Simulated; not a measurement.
# LaCrO₃: which moments are parallel?

LaCrO₃, orthorhombic, space group Pnma (No. 62). Collinear spins, PBEsol+U. Red arrows stand for moments up, blue ones for moments down; the arrows' direction in space is only a way to draw them. Other atoms are drawn small. Thin lines mark a cell that repeats in the calculation.

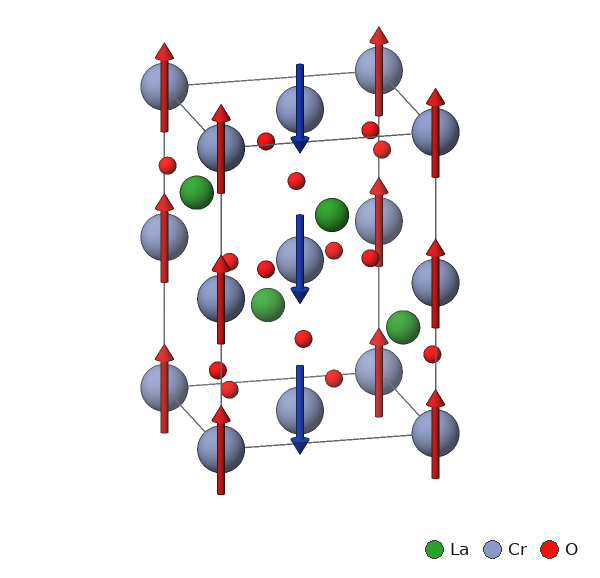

The Cr atoms carry 2.35 μB each, as the program attributes them to the atoms. Counted once each, as many moments point up as down, so the order is antiferromagnetic; the picture shows some atoms more than once. Seen from any one Cr atom, of the 6 Cr at 3.88 Å, 2 are parallel and 4 antiparallel; of the 10 Cr at 5.48 Å, 2 are parallel and 8 antiparallel; both Cr at 5.51 Å are parallel. One run doesn't tell whether another order has a lower energy.

The run (SCF, PBEsol+U, spin-polarised, LaCrO3, 20 atoms, k-mesh 4×4×4, cutoff 420 eV) took 2.2 s on 1 × NVIDIA GB200 (shared by up to 2 runs) with 32 threads of Arm Neoverse V2, shared host.
